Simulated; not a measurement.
## Geometry relaxation of Ag

The run: geometry relaxation of Ag (Im-3m, 1 atom in the cell). Method and program: DFT LDA, scalar-relativistic, plane waves, PAW, no spin polarisation.

The structure derives from a Materials Project entry. It belongs to a series of runs on one base structure; here: relaxed at 35 GPa. Figures and captions count atoms from 1; the log counts them from 0 in places.

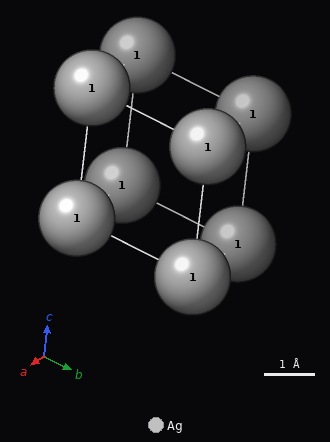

Figure 1. The structure as given in the input (spheres-only view of the cell of the calculation, seen slightly off an axis; atoms are numbered from 1 in the order of the input).

The input
```yaml
crystal:
  lattice:
    - [-1.5388323957, 1.5388323957, 1.5388323957]
    - [1.5388323957, -1.5388323957, 1.5388323957]
    - [1.5388323957, 1.5388323957, -1.5388323957]
  atoms:
    - { symbol: Ag, position: [0.0, 0.0, 0.0] }
basis:
  ecutwfc: 420
kpoints:
  mp_grid: { grid: [20, 20, 20] }
hamiltonian:
  xc: lda
scf:
  occupations: { method: fermi_dirac, width: 0.15 }
output:
  forces: true
  stress: true
  eigenvalues: true
relax:
  adjacent_minimum: "off"
  f_tol: 0.001
  max_steps: 60
  cell: { stress_tol: 0.02, p_target: 35.0 }
```

Run as:
```bash
dft run input.yaml --threads 1 --pin off --max-ram 3072MiB --backend cpu --events-out ev --progress --plain --runs-dir out
```

Output
```
Engine: dft, x86_64-unknown-linux-gnu
Pseudopotentials: kind: paw
Pseudopotential: Ag, paw, valence charge 19, recommended cutoff 420 eV (normal), Ag.paw
Functional definition: SPW92
  exchange = slater_x
  correlation = pw_c
Crystal: 1 atoms, lattice volume = 14.576 Å³
Basis set: ecut = 420 eV, 321 PW (Γ)
Bands: 14, of which v1, the nominal top of the filled ones, is band 10 counted from 1 (9 counted from 0)
Symmetry: 48 space group operations
Space group: Im-3m (ITA 229), of the structure as read, at distance tolerance 2.4e-5 Å
k-points: 256 of 8000
Non-local potential: Ag, projectors of the file, l = 0: 3, l = 1: 2, l = 2: 2, l = 3: 1
PAW form: soft (Blöchl's): semilocal exchange-correlation on the pseudo side does not see the compensation charge
PAW frozen core: Ag, regenerated for the run's functional, and the local potential with it (the file was generated under x = pbe(κ = 0.804, μ = 0.2195149727645171), c = pbe(β = 0.06672455060314922))
PAW one-centre angular grid: Ag, 590 points (default); XC on 64 Gauss nodes
Initial density: superposition of atomic densities (neutral atoms: chi_scale 0, normalization atom), corrected by the library's trained network
Initial wavefunctions: pseudopotential atomic-orbital guess
Functional: x = slater, c = lda
SCF iter   1: F=—  HF=-7458.054247 eV  |F-HF|=—  |Δ(HF+E_count)|=         —  Δρ=1.49e-2  dr2=2.56e-2  ethr=1.77e-3  ⟨swp⟩=4.6  Hψ=17283  notcnv=0
preconditioner: auto → none  [metal: Δε(μ)=0.021 eV  Ē_g=17.888 eV  σ=0.150 eV  W_gap=0.04  n_scr=0 (ndim 8)  ℏωp=32.3 eV  f_vac=0.000  D(μ)=0.30/eV (n_scr^D=0)]
SCF iter   2: F=—  HF=-7458.046122 eV  |F-HF|=—  |Δ(HF+E_count)|=   8.12e-3  Δρ=6.41e-3  dr2=3.22e-3  ethr=1.35e-4  ⟨swp⟩=2.7  Hψ=8169  notcnv=0  defer=18
SCF iter   3: F=—  HF=-7458.045080 eV  |F-HF|=—  |Δ(HF+E_count)|=   1.04e-3  Δρ=2.17e-3  dr2=1.39e-4  ethr=1.69e-5  ⟨swp⟩=2.2  Hψ=5105  notcnv=0  defer=18
SCF iter   4: F=—  HF=-7458.045035 eV  |F-HF|=—  |Δ(HF+E_count)|=   4.52e-5  Δρ=1.95e-4  dr2=5.02e-6  ethr=7.33e-7  ⟨swp⟩=1.9  Hψ=3973  notcnv=0  defer=18
SCF iter   5: F=—  HF=-7458.045039 eV  |F-HF|=—  |Δ(HF+E_count)|=   4.41e-6  Δρ=1.26e-5  dr2=5.27e-9  ethr=2.64e-8  ⟨swp⟩=2.0  Hψ=4889  notcnv=0  defer=18
SCF iter   6: F=-7458.045039 eV  HF=-7458.045039 eV  |F-HF|=4.00e-11  |Δ(HF+E_count)|=   2.32e-9  Δρ=1.19e-6  dr2=9.01e-11  ethr=2.77e-11  ⟨swp⟩=2.0  Hψ=10646  notcnv=0
SCF 1 converged in 6 iterations: F = -7458.045039 eV  dr2 = 9.01e-11
  greatest PAW one-centre occupation: 1.002 electrons in one spin orbital (limit 2), on the Ag atom at site 0 (counted from 0), in its partial waves of l = 0
relax step   1: F+E_penalty+E_count = -7458.04503910 eV  Δ(F+E_penalty+E_count) = +0.000e0 eV  max|allowed force component| = 0.000e0 eV/Å  Δτ_max = 0.0000 Å  P = +18.015 GPa  Ω = 14.576 Å³  (6 SCF iters, dr2 threshold 1.00e-7 eV, accepted)
Crystal: 1 atoms, lattice volume = 12.624 Å³
Basis set: ecut = 420 eV, 249 PW (Γ)
Initial density: handed on by an earlier stage of this run
Initial wavefunctions: those handed on with the density
iter 1 solved again at ethr=1.05e-4 eV; its pass at ethr=3.10e-3 eV (dr2=2.00e-2 eV) is discarded
SCF iter   1: F=—  HF=-7457.583181 eV  |F-HF|=—  |Δ(HF+E_count)|=         —  Δρ=1.33e-2  dr2=2.00e-2  ethr=1.05e-4  ⟨swp⟩=1.0  Hψ=23814  notcnv=0
preconditioner: auto → none  [metal: Δε(μ)=0.054 eV  Ē_g=19.598 eV  σ=0.150 eV  W_gap=0.09  n_scr=0 (ndim 8)  ℏωp=34.7 eV  f_vac=0.000  D(μ)=0.24/eV (n_scr^D=0)]
SCF iter   2: F=—  HF=-7457.577392 eV  |F-HF|=—  |Δ(HF+E_count)|=   5.79e-3  Δρ=6.94e-3  dr2=2.27e-3  ethr=1.05e-4  ⟨swp⟩=2.0  Hψ=4920  notcnv=0
SCF iter   3: F=—  HF=-7457.576648 eV  |F-HF|=—  |Δ(HF+E_count)|=   7.44e-4  Δρ=2.54e-3  dr2=3.22e-4  ethr=1.20e-5  ⟨swp⟩=2.6  Hψ=6123  notcnv=0
SCF iter   4: F=—  HF=-7457.576553 eV  |F-HF|=—  |Δ(HF+E_count)|=   9.48e-5  Δρ=3.65e-4  dr2=5.23e-6  ethr=1.69e-6  ⟨swp⟩=1.3  Hψ=3865  notcnv=0
SCF iter   5: F=—  HF=-7457.576548 eV  |F-HF|=—  |Δ(HF+E_count)|=   5.34e-6  Δρ=2.58e-5  dr2=2.64e-8  ethr=5.26e-10  ⟨swp⟩=3.0  Hψ=15982  notcnv=0
SCF iter   6: F=-7457.576548 eV  HF=-7457.576548 eV  |F-HF|=9.09e-12  |Δ(HF+E_count)|=   8.07e-9  Δρ=1.11e-6  dr2=4.94e-11  ethr=1.39e-10  ⟨swp⟩=1.0  Hψ=10628  notcnv=0
SCF 2 converged in 6 iterations: F = -7457.576548 eV  dr2 = 4.94e-11
relax step   2: F+E_penalty+E_count = -7457.57654784 eV  Δ(F+E_penalty+E_count) = +4.685e-1 eV  max|allowed force component| = 0.000e0 eV/Å  Δτ_max = 0.0000 Å  P = +65.256 GPa  Ω = 12.624 Å³  energy of the carried Pulay correction = +3.419e-4 eV  (6 SCF iters, dr2 threshold 1.00e-7 eV, rejected (line search))
Crystal: 1 atoms, lattice volume = 13.808 Å³
iter 1 solved again at ethr=4.35e-5 eV; its pass at ethr=3.10e-3 eV (dr2=8.27e-3 eV) is discarded
SCF iter   1: F=—  HF=-7457.929323 eV  |F-HF|=—  |Δ(HF+E_count)|=         —  Δρ=8.01e-3  dr2=8.39e-3  ethr=4.35e-5  ⟨swp⟩=1.0  Hψ=23466  notcnv=0
preconditioner: auto → none  [metal: Δε(μ)=0.008 eV  Ē_g=18.665 eV  σ=0.150 eV  W_gap=0.01  n_scr=0 (ndim 8)  ℏωp=33.1 eV  f_vac=0.000  D(μ)=0.29/eV (n_scr^D=0)]
SCF iter   2: F=—  HF=-7457.927029 eV  |F-HF|=—  |Δ(HF+E_count)|=   2.29e-3  Δρ=4.62e-3  dr2=1.16e-3  ethr=4.35e-5  ⟨swp⟩=2.0  Hψ=4912  notcnv=0
SCF iter   3: F=—  HF=-7457.926680 eV  |F-HF|=—  |Δ(HF+E_count)|=   3.49e-4  Δρ=1.64e-3  dr2=1.67e-4  ethr=6.13e-6  ⟨swp⟩=2.5  Hψ=5778  notcnv=0
SCF iter   4: F=—  HF=-7457.926634 eV  |F-HF|=—  |Δ(HF+E_count)|=   4.66e-5  Δρ=2.83e-4  dr2=3.84e-6  ethr=8.76e-7  ⟨swp⟩=1.0  Hψ=3650  notcnv=0
SCF iter   5: F=—  HF=-7457.926628 eV  |F-HF|=—  |Δ(HF+E_count)|=   6.11e-6  Δρ=2.38e-5  dr2=2.67e-8  ethr=2.02e-8  ⟨swp⟩=2.9  Hψ=5179  notcnv=0
SCF iter   6: F=—  HF=-7457.926619 eV  |F-HF|=—  |Δ(HF+E_count)|=   8.71e-6  Δρ=1.39e-6  dr2=9.09e-11  ethr=1.40e-10  ⟨swp⟩=2.3  Hψ=4445  notcnv=0
SCF iter   7: F=-7457.926619 eV  HF=-7457.926619 eV  |F-HF|=9.09e-13  |Δ(HF+E_count)|=  1.91e-11  Δρ=1.08e-7  dr2=5.65e-13  ethr=1.00e-12  ⟨swp⟩=3.9  Hψ=14170  notcnv=0
SCF 3 converged in 7 iterations: F = -7457.926619 eV  dr2 = 5.65e-13
relax step   3: F+E_penalty+E_count = -7457.92661885 eV  Δ(F+E_penalty+E_count) = +1.184e-1 eV  max|allowed force component| = 0.000e0 eV/Å  Δτ_max = 0.0000 Å  P = +32.220 GPa  Ω = 13.808 Å³  energy of the carried Pulay correction = +1.288e-4 eV  (7 SCF iters, accepted)
Crystal: 1 atoms, lattice volume = 13.667 Å³
iter 1 solved again at ethr=5.84e-7 eV; its pass at ethr=3.10e-3 eV (dr2=1.11e-4 eV) is discarded
SCF iter   1: F=—  HF=-7457.897001 eV  |F-HF|=—  |Δ(HF+E_count)|=         —  Δρ=9.71e-4  dr2=1.24e-4  ethr=5.84e-7  ⟨swp⟩=2.0  Hψ=22443  notcnv=0
preconditioner: auto → none  [metal: Δε(μ)=0.053 eV  Ē_g=18.707 eV  σ=0.150 eV  W_gap=0.09  n_scr=0 (ndim 8)  ℏωp=33.3 eV  f_vac=0.000  D(μ)=0.28/eV (n_scr^D=0)]
SCF iter   2: F=—  HF=-7457.896971 eV  |F-HF|=—  |Δ(HF+E_count)|=   2.91e-5  Δρ=5.41e-4  dr2=1.64e-5  ethr=5.84e-7  ⟨swp⟩=2.1  Hψ=5007  notcnv=0
SCF iter   3: F=—  HF=-7457.896957 eV  |F-HF|=—  |Δ(HF+E_count)|=   1.47e-5  Δρ=1.90e-4  dr2=2.09e-6  ethr=8.63e-8  ⟨swp⟩=2.5  Hψ=5709  notcnv=0
SCF iter   4: F=-7457.896956 eV  HF=-7457.896956 eV  |F-HF|=2.62e-9  |Δ(HF+E_count)|=   5.97e-7  Δρ=2.32e-5  dr2=2.34e-8  ethr=5.26e-10  ⟨swp⟩=3.0  Hψ=12727  notcnv=0
SCF 4 converged in 4 iterations: F = -7457.896956 eV  dr2 = 2.34e-8
relax step   4: F+E_penalty+E_count = -7457.89695617 eV  Δ(F+E_penalty+E_count) = +2.966e-2 eV  max|allowed force component| = 0.000e0 eV/Å  Δτ_max = 0.0000 Å  P = +35.350 GPa  Ω = 13.667 Å³  energy of the carried Pulay correction = +1.532e-4 eV  (4 SCF iters, dr2 threshold 1.00e-7 eV, accepted)
Crystal: 1 atoms, lattice volume = 13.683 Å³
iter 1 solved again at ethr=6.52e-9 eV; its pass at ethr=3.10e-3 eV (dr2=1.24e-6 eV) is discarded
SCF iter   1: F=—  HF=-7457.900378 eV  |F-HF|=—  |Δ(HF+E_count)|=         —  Δρ=1.03e-4  dr2=1.45e-6  ethr=6.52e-9  ⟨swp⟩=2.0  Hψ=22008  notcnv=0
preconditioner: auto → none  [metal: Δε(μ)=0.052 eV  Ē_g=18.702 eV  σ=0.150 eV  W_gap=0.09  n_scr=0 (ndim 8)  ℏωp=33.3 eV  f_vac=0.000  D(μ)=0.28/eV (n_scr^D=0)]
SCF iter   2: F=—  HF=-7457.900377 eV  |F-HF|=—  |Δ(HF+E_count)|=   4.03e-7  Δρ=5.28e-5  dr2=1.73e-7  ethr=6.52e-9  ⟨swp⟩=2.1  Hψ=5046  notcnv=0
SCF iter   3: F=-7457.900377 eV  HF=-7457.900377 eV  |F-HF|=8.64e-9  |Δ(HF+E_count)|=   6.30e-8  Δρ=1.67e-5  dr2=1.63e-8  ethr=5.26e-10  ⟨swp⟩=4.0  Hψ=10419  notcnv=0
SCF 5 converged in 3 iterations: F = -7457.900377 eV  dr2 = 1.63e-8
relax step   5: F+E_penalty+E_count = -7457.90037727 eV  Δ(F+E_penalty+E_count) = -3.421e-3 eV  max|allowed force component| = 0.000e0 eV/Å  Δτ_max = 0.0000 Å  P = +34.995 GPa  Ω = 13.683 Å³  energy of the carried Pulay correction = +1.505e-4 eV  (3 SCF iters, dr2 threshold 1.00e-7 eV, accepted)
Initial wavefunctions: pseudopotential atomic-orbital guess (no wavefunctions were taken with the density)
iter 1 solved again at ethr=4.85e-7 eV; its pass at ethr=3.10e-3 eV (dr2=9.22e-5 eV) is discarded
SCF iter   1: F=—  HF=-7457.900182 eV  |F-HF|=—  |Δ(HF+E_count)|=         —  Δρ=1.15e-4  dr2=2.96e-7  ethr=4.85e-7  ⟨swp⟩=2.1  Hψ=24681  notcnv=0
SCF iter   2: F=—  HF=-7457.900182 eV  |F-HF|=—  |Δ(HF+E_count)|=   3.40e-7  Δρ=5.42e-5  dr2=8.62e-8  ethr=1.56e-9  ⟨swp⟩=2.0  Hψ=6024  notcnv=0
SCF iter   3: F=—  HF=-7457.900182 eV  |F-HF|=—  |Δ(HF+E_count)|=   9.23e-9  Δρ=2.34e-5  dr2=1.06e-8  ethr=4.54e-10  ⟨swp⟩=2.0  Hψ=4785  notcnv=0
SCF iter   4: F=—  HF=-7457.900182 eV  |F-HF|=—  |Δ(HF+E_count)|=   3.50e-9  Δρ=1.74e-6  dr2=1.05e-10  ethr=5.56e-11  ⟨swp⟩=2.0  Hψ=5989  notcnv=0
SCF iter   5: F=—  HF=-7457.900182 eV  |F-HF|=—  |Δ(HF+E_count)|=    0.00e0  Δρ=2.74e-7  dr2=5.19e-12  ethr=1.00e-12  ⟨swp⟩=2.0  Hψ=6023  notcnv=0
SCF iter   6: F=-7457.900182 eV  HF=-7457.900182 eV  |F-HF|=9.09e-13  |Δ(HF+E_count)|=  1.82e-12  Δρ=3.20e-8  dr2=5.57e-14  ethr=1.00e-12  ⟨swp⟩=4.0  Hψ=11937  notcnv=0
SCF 6 converged in 6 iterations: F = -7457.900182 eV  dr2 = 5.57e-14
relax step   6: F+E_penalty+E_count = -7457.90018188 eV  Δ(F+E_penalty+E_count) = +1.954e-4 eV  max|allowed force component| = 0.000e0 eV/Å  Δτ_max = 0.0000 Å  P = +35.008 GPa  Ω = 13.683 Å³  stress off target by 8.20e-3 GPa  SCF on the basis re-selected at this cell (its energy is not comparable with the rows above)  (6 SCF iters)
```

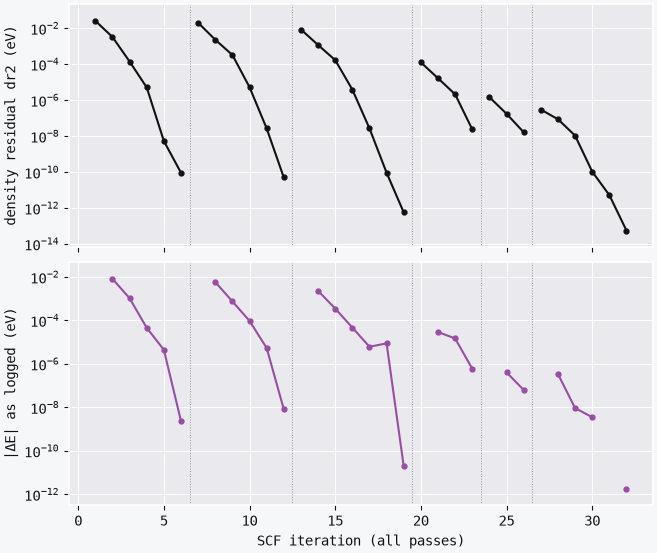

Figure 2. Convergence of the self-consistent field: density residual dr2 and size of the energy change against the SCF iteration. The dotted lines part the SCF passes of the relaxation: geometry steps, rejected trials and re-solves on a re-selected basis. The 6 passes take 3 to 7 iterations each, 32 in all.

```
basis re-selected at this cell: Δ(F+E_penalty+E_count) = +1.954e-4 eV, ΔP = +0.014 GPa vs the last step (what re-selecting the basis moved, of the pressure what is left beyond the Pulay correction that the steps carried, after the strain that the cell walked since its last selection, with what the two solves' SCF thresholds leave and, on support functions, any second-order correction that the steps lacked; it is no measure of the basis error at this ecutwfc). This SCF's stress stands 8.20e-3 GPa from its target on what of the cell is left free (relax.cell.stress_tol is 2.00e-2 GPa) and its largest allowed force component is 0.00e0 eV/Å (relax.f_tol is 1.00e-3 eV/Å): within both
SCF converged after 6 iterations
Free energy (F): -7457.900182 eV
Harris-Foulkes:  -7457.900182 eV  (|F-HF|=9.09e-13)
Internal energy: -7457.880312 eV  (E = F + TS)
E sigma→0 (E₀):  -7457.890247 eV
Entropy (-TS):   -0.019870 eV (-19.870 meV/atom)
Fermi energy:    22.697380 eV
--- Per-component energies (eV) ---
  E_band       = -147.319045
  E_kinetic    = 532.138769
  E_local      = -1848.282242  (includes V_loc(G=0)·N_el)
  E_nonlocal   = 85.806218
  E_hartree    = 866.706616
  E_xc         = -186.175653
  E_vxc        = -237.876508  (∫ρ·V_xc dr)
  E_paw        = -3769.964721  (= ΣΔE_a)
  E_vpaw       = -412.518771  (= ΣTr[D̂ρ^β])
  E_aug_tail   = 0.000271  (compensation charges beyond the density's cutoff)
  E_ewald      = -3138.834376
  E_core_change = 0.724807  (= ΣΔE_core)
  E_smearing   = -0.019870  (= −TS)
  E_closure    = 0.000000  (closes the sum)
  Σ components = -7457.900182   (vs F -7457.900182, Δ=0.00e0)
--- Forces (eV/Å), atoms counted from 1 ---
  atom   1  Ag     0.00000000     0.00000000     0.00000000
  max |Σ_I F_I| component: 8.22e-32 eV/Å
--- Stress (GPa, compression-positive) ---
       35.008197       0.000000       0.000000
       -0.000000      35.008197      -0.000000
       -0.000000       0.000000      35.008197
  P = ⅓ Tr σ = 35.0082 GPa (350.082 kbar)
--- Band table (eV; the first three rows and the last of 256) ---
  k-point 0: bands = ["-69.8319", "-33.1766", "-33.1766", "-33.1766", "12.9596", "16.7170", "16.7170", "16.7170", "18.6608", "18.6608", "40.9268", "40.9268", "40.9268", "49.7165"]
  k-point 1: bands = ["-69.8305", "-33.1865", "-33.1801", "-33.1766", "13.0601", "16.6856", "16.7200", "16.7852", "18.6238", "18.6631", "40.8487", "40.9407", "41.0384", "48.5562"]
  k-point 2: bands = ["-69.8267", "-33.2151", "-33.1900", "-33.1764", "13.3518", "16.5955", "16.7285", "16.9865", "18.5301", "18.6705", "40.5260", "40.9138", "41.3603", "47.2474"]
  k-point 255: bands = ["-69.7349", "-33.4694", "-33.4694", "-33.4694", "14.5421", "14.5421", "19.8174", "19.8174", "19.8174", "30.0961", "30.0961", "30.0961", "38.4548", "38.4548"]
--- Relaxed structure (5 steps of the walk, 4 accepted, 1 SCFs on fresh bases) ---
  F+E_penalty+E_count = -7457.90018188 eV   max|allowed force component| = 0.000e0 eV/Å   (the final SCF, on the basis selected at the relaxed cell)
  cell:  # Å, volume = 13.6830 Å³
    - [-1.506747659981318, 1.506747659981318, 1.506747659981318]
    - [1.506747659981318, -1.506747659981318, 1.506747659981318]
    - [1.506747659981318, 1.506747659981318, -1.506747659981318]
  atoms:
    - { symbol: Ag, position: [0.0, 0.0, 0.0] }
```

Trajectory as extended XYZ (Å, eV, eV/Å), 6 frames, from step=1 to step=6
```
1
Lattice="-1.5388 1.5388 1.5388 1.5388 -1.5388 1.5388 1.5388 1.5388 -1.5388" Properties=species:S:1:pos:R:3:forces:R:3 step=1 energy=-7458.04504 pressure_GPa=18.02
Ag    0.0000    0.0000    0.0000    0.0000   0.0000   0.0000
1
Lattice="-1.4668 1.4668 1.4668 1.4668 -1.4668 1.4668 1.4668 1.4668 -1.4668" Properties=species:S:1:pos:R:3:forces:R:3 step=2 energy=-7457.57655 pressure_GPa=65.26 accepted=F
Ag    0.0000    0.0000    0.0000    0.0000   0.0000   0.0000
1
Lattice="-1.5113 1.5113 1.5113 1.5113 -1.5113 1.5113 1.5113 1.5113 -1.5113" Properties=species:S:1:pos:R:3:forces:R:3 step=3 energy=-7457.92662 pressure_GPa=32.22
Ag    0.0000    0.0000    0.0000    0.0000   0.0000   0.0000
1
Lattice="-1.5062 1.5062 1.5062 1.5062 -1.5062 1.5062 1.5062 1.5062 -1.5062" Properties=species:S:1:pos:R:3:forces:R:3 step=4 energy=-7457.89696 pressure_GPa=35.35
Ag    0.0000    0.0000    0.0000    0.0000   0.0000   0.0000
1
Lattice="-1.5067 1.5067 1.5067 1.5067 -1.5067 1.5067 1.5067 1.5067 -1.5067" Properties=species:S:1:pos:R:3:forces:R:3 step=5 energy=-7457.90038 pressure_GPa=34.99
Ag    0.0000    0.0000    0.0000    0.0000   0.0000   0.0000
1
Lattice="-1.5067 1.5067 1.5067 1.5067 -1.5067 1.5067 1.5067 1.5067 -1.5067" Properties=species:S:1:pos:R:3:forces:R:3 step=6 energy=-7457.90018 pressure_GPa=35.01
Ag    0.0000    0.0000    0.0000    0.0000   0.0000   0.0000
```

Key numbers

| quantity | value |
| --- | --- |
| outcome | converged |
| space group (tolerance 0.01 Å) | Im-3m (229) |
| electrons treated | 19 |
| free energy | −7457.9002 eV |
| Fermi energy | 22.697 eV |
| gap on the k-point mesh | none (metallic) |
| pressure | 35.01 GPa |
| final volume | 13.68 Å³ |
| largest force (length of the vector) at the end | under 0.001 eV/Å |
| final cell | a = 2.610 Å, b = 2.610 Å, c = 2.610 Å, α = 109.47°, β = 109.47°, γ = 109.47° |
| hardware | 1 thread of Intel Xeon @ 2.50GHz (Skylake/Cascade Lake), 64 GiB of memory available, shared host |
| wall time | 18 s |
| peak memory | 0.4 GiB |

Remarks

Results for this metal are sensitive to the k-point mesh. The cell was relaxed to the target pressure of the input; what is minimised is then the enthalpy E + pV.
